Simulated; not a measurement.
# The band structure of LuF₃ by LDA and r²SCAN

LuF₃ in the trigonal space group P3̄m1; a = 3.799 Å and c = 4.211 Å. The same cell and path were run with LDA and r²SCAN. Each set has its zero at its own valence-band top.

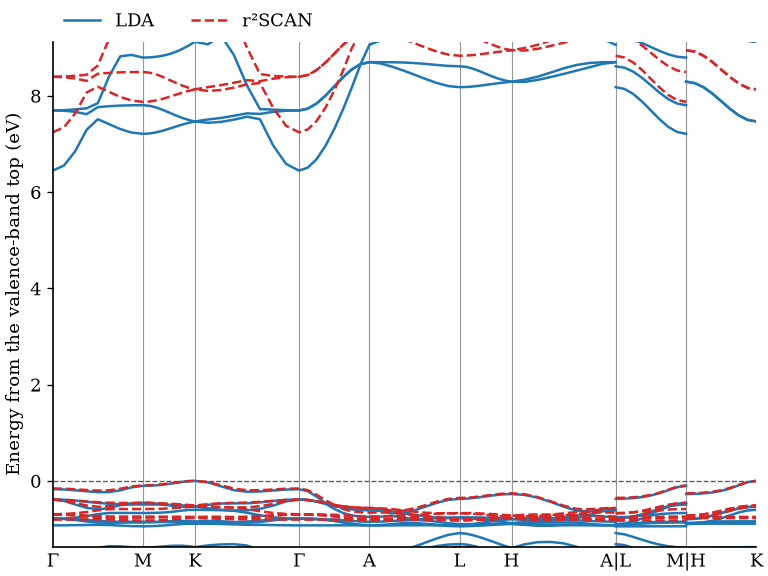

| functional | gap on the path (eV) | smallest vertical gap (eV) | valence top | conduction bottom |
| --- | --- | --- | --- | --- |
| LDA | 6.44 | 6.62 | K | Γ |
| r²SCAN | 7.24 | 7.40 | K | Γ |

r²SCAN gives the widest gap on this path, 7.24 eV, and LDA the narrowest, 6.44 eV: 0.80 eV apart. Both band edges stay at the same points. The structure is taken as given: this run doesn't tell whether it is the form that the compound takes at room conditions.

Unless a measurement is named, the values are calculated.

What the underlying runs cost (LuF3, 4 atoms, k-mesh 9×9×6), all on 2 threads of Arm Neoverse V2, shared host:

| run | level | cutoff | dense mesh | wall time |
| --- | --- | --- | --- | --- |
| cell relaxation | LDA | 420 eV | – | 6.2 s |
| SCF, dense-mesh levels and bands, from a saved state | LDA | 420 eV | 18×18×12 | 13 s |
| SCF | r2SCAN | 500 eV | – | 5.8 s |
| SCF, dense-mesh levels and bands, from a saved state | r2SCAN | 500 eV | 18×18×12 | 20 s |
